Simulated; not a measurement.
# CdPS₃ monolayer: how its atoms lie

CdPS₃ monolayer; a = 6.295 Å in the plane. The picture shows the structure after relaxing cell and atoms with PBE.

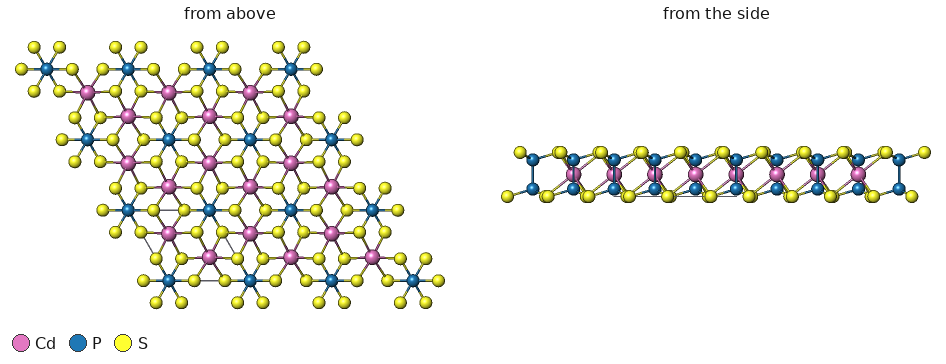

From bottom to top the planes hold S, P, Cd, P, S, and the layer measures 3.41 Å from the lowest to the highest nuclei. Around each Cd lie six S, at the corners of an octahedron, 2.76 Å away. Around each P lie three S and one P, at the corners of a distorted tetrahedron, 2.05–2.26 Å away. Seen from above, the upper and lower neighbours of Cd show at different places, turned by about 60°, which tells the octahedron from a prism.

Run time: 63 s on 4 threads of Arm Neoverse V2, shared host (cell relaxation, PBE, CdPS3, 10 atoms, k-mesh 6×6×1, cutoff 420 eV).
